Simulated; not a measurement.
# A sum rule for AlAs

AlAs, cubic, space group F4̄3m (No. 216); a = 5.661 Å. The program computed the response with PBE and spin–orbit coupling, for independent particles, on a mesh of 10 × 10 × 10 k-points, with Gaussian lines of 0.17 eV full width.

All transitions between bands add to the electrons' share of the dielectric constant, ε∞, each weighted by the inverse of its energy.

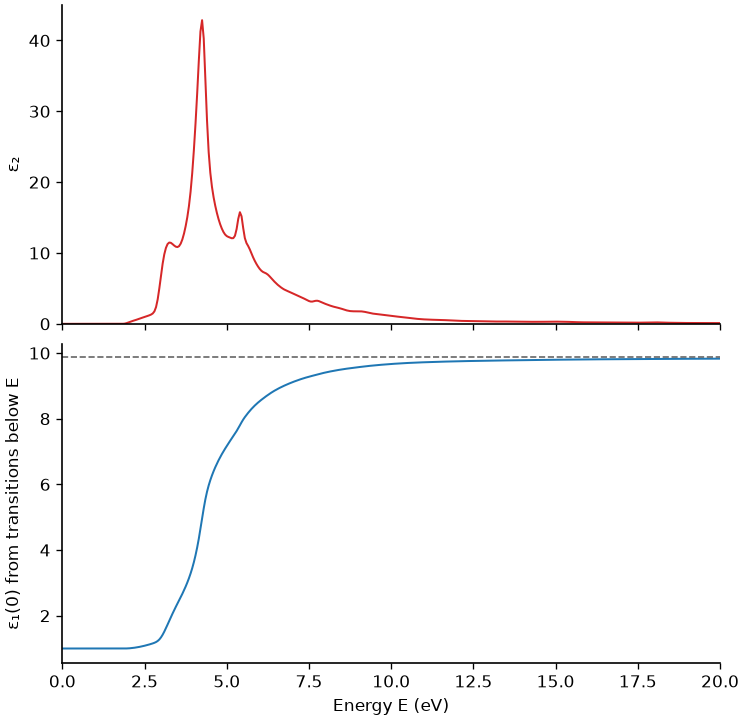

The lower curve adds up the transitions by ε₁(0) = 1 + (2/π) ∫ ε₂(E)/E dE, from zero to the energy on the axis. The dashed line marks where the run's own curve of ε₁ starts, 9.88. Half of what exceeds 1 is reached at 4.3 eV; transitions above 8 eV add 0.47. The integral ends at 9.83, within one per cent of that line. Weighted with E instead of 1/E, the same integral counts electrons: up to 20 eV it comes to 7.5 electrons for each AlAs.

Without local fields ε∞ as a rule comes out larger than with them. The attraction between electron and hole is left out; it would move strength to lower energies. PBE as a rule gives too small a gap, and with it too large a dielectric constant.

Run time: 58 s on 4 threads of Arm Neoverse V1, shared host (SCF and optical response, PBE, spin-orbit, AlAs, 2 atoms, k-mesh 7×7×7, cutoff 420 eV, dense mesh 10×10×10).
